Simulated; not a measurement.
# Ga interstitial in GaP: how the atoms around it move

A Ga interstitial in GaP, a crystal with space group F4̄3m: charge state +3, in a supercell of 55 atoms whose total spin moment was set to 2 μB. The atoms were relaxed with r²SCAN.

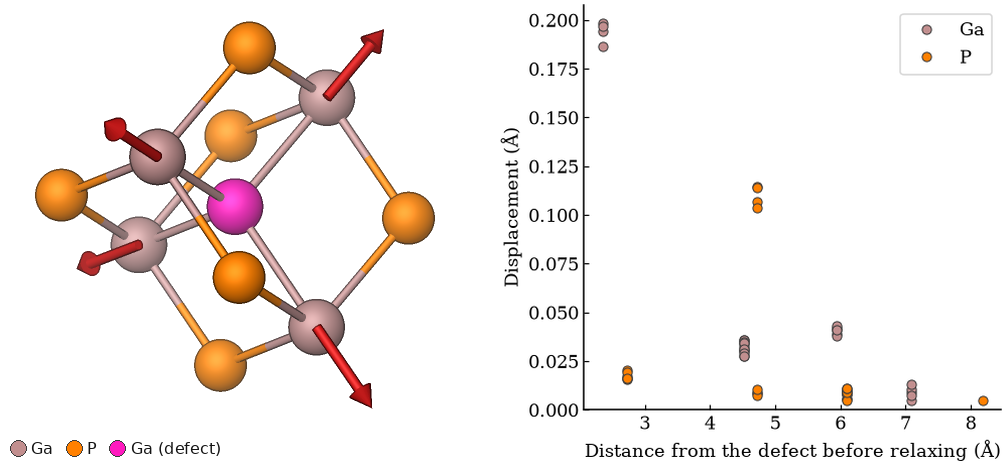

Left: the surroundings of the defect before relaxing, with arrows 8 times as long as the displacements. Right: how far each other atom moves.

The nearest neighbours of the Ga atom are four Ga. Their distance from it grows from 2.36 to 2.55 Å on average. The largest displacement of another atom is 0.20 Å; beyond 5.8 Å, half the shortest distance between a defect and its periodic image, no atom moves by more than 0.05 Å.

Run time: 39 min on 4 threads of Arm Neoverse V2, shared host (relaxation of atoms, r2SCAN, spin-polarised, Ga28P27, 55 atoms, charge +3, k-mesh 2×2×2, cutoff 500 eV).
